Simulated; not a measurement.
# Al2O3 (R-3c): F_i (void), q = −1, part 2 of 2

Wanted: the geometry of F_i (void) at charge −1 in Al2O3 (R-3c), and the states that it brings. We take a cell of 80 host atoms with 1 F put in.

Plane-wave PAW DFT, PBEsol; relaxation and single points of a defect supercell at fixed charge in a uniform background.

So far: The starting structure; Relaxation, PBEsol.

**3. Levels and charges at this geometry**

Level of this step: plane-wave PAW DFT, PBEsol; single point of a charged defect supercell on the structure relaxed with PBEsol; PAW set soft_1.

The relaxed structure is kept and the sampling changed to a 2×2×2 shifted mesh. This run also reports how far each state near the gap is spread.

The sampling is now a 2×2×2 shifted mesh.

qm1.point/input.yaml reads:

```yaml
crystal:
  checkpoint: "../qm1.relax.run"
  host: checkpoint
total_charge: -1
basis:
  ecutwfc: 420
  xc_grid: 2
hamiltonian:
  xc: pbesol
  pseudopotentials: { kind: paw, paw: { folder: soft_1 }, xc_functional: pbe }
kpoints:
  mp_grid: { grid: [2, 2, 2], shift: [0.5, 0.5, 0.5] }
scf:
  occupations: { method: fermi_dirac, width: 0.01 }
  max_iter: 80
output:
  forces: true
  eigenvalues: true
  charged_corrections:
    epsilon: [3.29, 3.29, 3.26]
    static_epsilon: [9.66, 9.66, 11.75]
    defect_position: [0.494839, 0.495925, 0.009237]
  eigenstates: { localisation: true }
  populations: true
  band_densities: [{ bands: [v1, v1] }, { bands: [c1, c1] }]
  write_density: true
  write_potential: true
  volumetric_format: npy
checkpoint:
  read: "../qm1.relax.run"
  write: "../qm1.point.run"
  compress: false
  write_wavefunctions: false
  write_every: 100000
```

On the command line:

```
$ dft run input.yaml --threads 4 --pin off --max-ram 7536MiB --backend cpu --events-out ev --progress --plain --runs-dir out
```

Numbers of over 12 decimals in the logs are rounded to 6 here.

Log:

```text
[...]
crystal.checkpoint: the structure is that of <dir>, a `relax` run, at its step 6: its result, under pbesol at a charge of -1 e; 81 atoms read, 0 with a starting moment; crystal.structure_sha256 for this input is
[...]
Crystal: 81 atoms, lattice volume = 684.717 Å³
Basis set: ecut = 420 eV, 13355 PW (Γ), exchange–correlation on 144×144×144 points (8 copies of the dense FFT grid, shifted against one another)
Bands: 277, of which v1, the nominal top of the filled ones, is band 196 counted from 1 (195 counted from 0)
Symmetry: 1 space group operations
[...]
k-points: 4 of 8 (time reversal used)
[...]
SCF iter   6: F=-44617.320047 eV  HF=-44617.320047 eV  |F-HF|=1.96e-9  |Δ(HF+E_count)|=   4.29e-8  Δρ=1.21e-6  dr2=7.67e-9  ethr=2.55e-11  ⟨swp⟩=6.0  Hψ=5965  notcnv=0
SCF 1 converged in 6 iterations: F = -44617.320047 eV  dr2 = 7.67e-9
[...]
SCF converged after 6 iterations
Free energy (F): -44617.320047 eV
[...]
Internal energy: -44617.320047 eV  (E = F + TS)
E sigma→0 (E₀):  -44617.320047 eV
Fermi energy:    11.162969 eV
[...]
--- Forces (eV/Å), atoms counted from 1 ---
  atom   1  Al    -0.00034771     0.00473439     0.00578023
  atom   2  Al     0.00079291     0.00249567     0.00142121
  [... 7 atoms left out ...]
  atom  10  O     -0.00887150    -0.00512317     0.00751144
  [... 1 atom left out ...]
  atom  12  Al     0.00026847    -0.00052916    -0.00246621
  [... 15 atoms left out ...]
  atom  28  O     -0.00965084     0.00430351    -0.00776494
  [... 7 atoms left out ...]
  atom  36  O     -0.00011576     0.01231283     0.00616701
  [... 10 atoms left out ...]
  atom  47  O     -0.00023531    -0.01125870    -0.00924917
  [... 11 atoms left out ...]
  atom  59  O      0.00943236    -0.00667127     0.00759413
  [... 3 atoms left out ...]
  atom  63  Al    -0.00023586    -0.00013590     0.00297636
  [... 11 atoms left out ...]
  atom  75  O      0.01004504     0.00637643    -0.00777177
  [... 5 atoms left out ...]
  atom  81  F     -0.00103991     0.00146375    -0.00001399
  max |Σ_I F_I| component: 3.29e-6 eV/Å
[...]
F Makov-Payne    = n/a  (the rows are of the electrons' constant alone; dft place-levels tells what screens the charge)
[...]
--- Band table (eV) ---
[...]
[... further k-points left out ...]
--- Löwdin populations: 81 sites ---
  site symbol       q [e]
     0     Al      1.7529
     1     Al      1.7548
  [... 7 atoms left out ...]
     9      O      6.7796
  [... 1 atom left out ...]
    11     Al      1.7345
  [... 15 atoms left out ...]
    27      O      6.7796
  [... 7 atoms left out ...]
    35      O      6.7796
  [... 10 atoms left out ...]
    46      O      6.7796
  [... 11 atoms left out ...]
    58      O      6.7796
  [... 3 atoms left out ...]
    62     Al      1.7345
  [... 11 atoms left out ...]
    74      O      6.7796
  [... 5 atoms left out ...]
    80      F      7.4722
  spilling = 0.007947 (of n_electrons = 392.000000)
--- Band densities, each state counted as filled ---
  window                                       electrons  max residual (eV)  cut levels
  bands: [v1, v1]                               2.000000             1.7e-9           1
  bands: [c1, c1]                               2.000000             8.8e-5           0
```

It took 76 s on 4 threads of Arm Neoverse V1, shared host; peak memory 3.6 GiB.

Under PBEsol at a 2×2×2 shifted mesh the largest force component on this structure is 0.01 eV/Å.

From eigenstates.tsv, first k-point; energies on the run's zero. The participation number counts the atoms that a state is spread over, of 81; bands count from 0.

```
spin  band  energy (eV)  occupation  participation  largest share on  share
both   190        7.439        2.00           42.4               O26   0.05
both   191        7.575        2.00           47.9               O10   0.04
both   192        7.576        2.00           47.9               O28   0.04
both   193        7.863        2.00           15.0               F81   0.13
both   194        8.308        2.00            6.4               F81   0.31
both   195        8.309        2.00            6.4               F81   0.31
both   196       14.010        0.00           79.8                O6   0.01
both   197       15.502        0.00           78.8                O6   0.02
both   198       16.529        0.00           69.8               Al4   0.02
both   199       16.608        0.00           64.3                O6   0.03
both   200       16.710        0.00           70.0              Al42   0.03
```

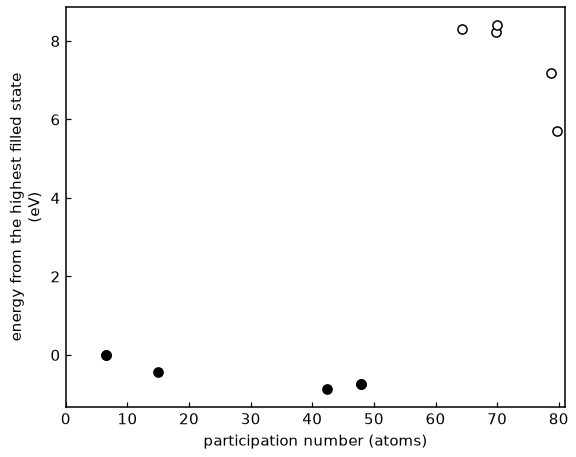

States next to the filling edge at the first k-point: energy against spread. Filled marks are occupied, open marks empty.

Under PBEsol at the first k-point of a 2×2×2 shifted mesh, the highest filled state is spread over 6 of 81 atoms, and the lowest empty one, 5.70 eV above it, is spread over 80 of 81 atoms.

Valence electrons by atom (Löwdin), nearest atoms first, with the excess over far atoms of the same element, which can also hold differences between inequivalent host sites (the log counts sites from 0):

```
atom  distance from the centre (Å)  electrons  excess
 F81                          0.07      7.472       -
Al63                          1.80      1.734  -0.018
Al12                          1.81      1.735  -0.018
 O47                          2.14      6.780   0.002
 O10                          2.14      6.780   0.001
 O28                          2.19      6.780   0.001
 O59                          2.19      6.780   0.001
 O75                          2.24      6.780   0.001
```

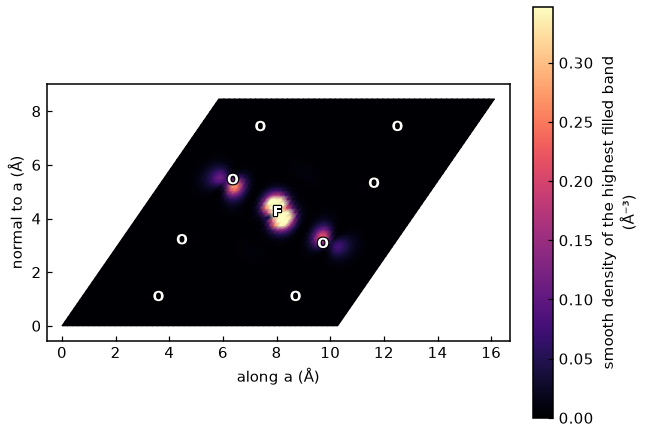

Smooth density of the highest filled band in the ac plane at fractional y = 0.496, through the centre, with atoms of O and F within 0.45 Å of it.

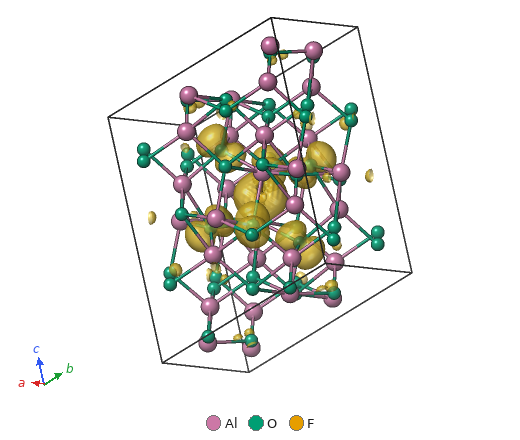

Surface of smooth density of the highest filled band = 0.024 Å⁻³, which holds about 70 % of the integral of its size. Bonds to atoms that aren't drawn are left out.

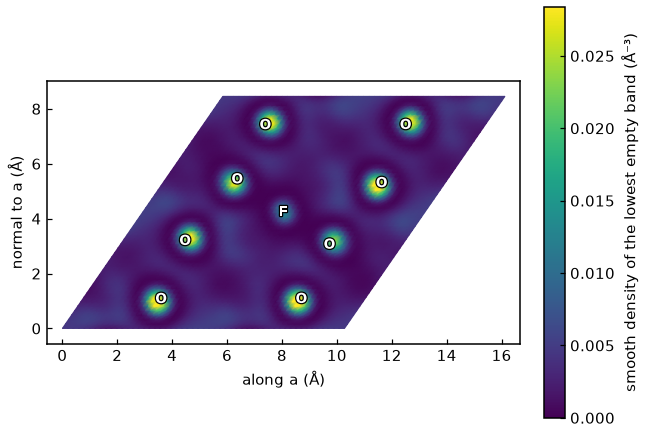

Smooth density of the lowest empty band in the ac plane at fractional y = 0.496, through the centre, with atoms of O and F within 0.45 Å of it.

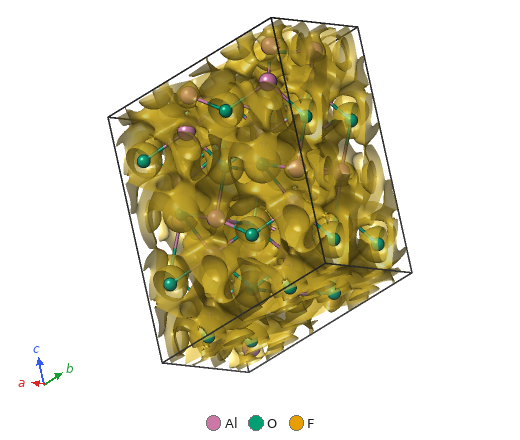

Surface of smooth density of the lowest empty band = 0.0027 Å⁻³, which holds about 70 % of the integral of its size. Bonds to atoms that aren't drawn are left out.

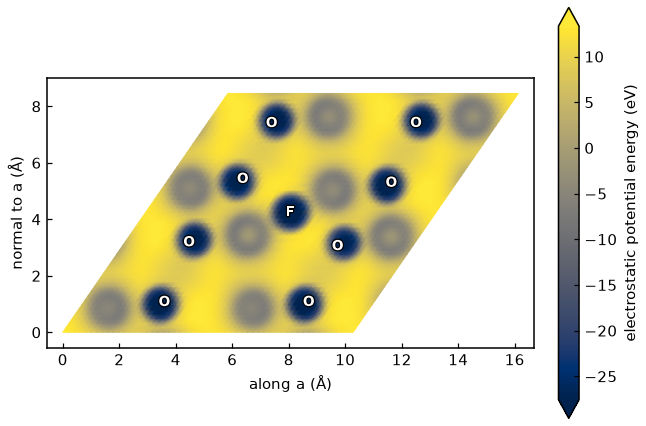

Electrostatic potential energy in the ac plane at fractional y = 0.496, through the centre, with atoms of O and F within 0.45 Å of it. With pseudopotentials it is smooth inside the atoms' cores, unlike the true potential.

From the caveats of place-levels on the PBEsol run of this state at a 2×2×2 shifted mesh, each cut to its opening words:

- charge −1: it parts from the run at its places by a charge that spreads by about 1.8 Å along one vector (1.4 Å or more is wide), by its potential at epsilon [3.29, 3.29, [...]
- charge −1: its displacements don't fall off away from the defect: farther atoms stand 0.017 Å off the host's places

**4. What came out**

```
charge                                                                 : −1
total moment                                                           : none, the run has no spin polarisation
energy gained in the first finished relaxation of this state as set up : 5.54 eV, from the start as set up
largest displacement from the places given at the start                : 0.21 Å
neighbours of F81                                                      : Al 1.80, Al 1.80, O 2.19, O 2.19, O 2.19, O 2.19, O 2.19, O 2.19 Å
highest filled state at the first k-point                              : spread over 6 of 81 atoms
lowest empty state at the first k-point                                : 5.70 eV above it, spread over 80 of 81 atoms
```

What this shows: At charge −1 the cell relaxes by 5.54 eV from its start (a figure that depends in part on that start) in its first finished relaxation; after the last one (PBEsol) atoms stand up to 0.21 Å from the places given at the start; at the first k-point the highest filled state is spread over 6 of 81 atoms and the lowest empty one lies 5.70 eV above it. place-levels (PBEsol) holds charge −1 at 0 μB, and puts (0/−1) at 0.98 eV above the valence top, with a gap of 6.04 eV. The energy fell by 5.536 eV from the randomly displaced start; against the sites as typed, O47 ends farthest off, by 0.21 Å, once the mean shift is taken out. Against a neutral run at the same places, place-levels reads the difference in charge as wide (1.78 Å where it is widest against the cell, wide from 1.36 Å); the carrier so read can be that of either run. Limits: PBEsol makes the gap too small and tends to spread out bound carriers.

[Logs are printed without paths, hosts, clocks, repeated set-up lines and the standing remarks that a program may print on its own settings, such as how far it seeks lower states.]

[Hosts, paths, dates, database ids (printed as entryN), source tags and the programs' standing remarks are cut or masked in the printed files.]

[A defect's name tells the site on which it was built; relaxed atoms can leave that site.]

[For some hosts the program warned that the k-mesh of the response run may be too coarse for force constants and the static dielectric constant; such warnings are not shown here.]
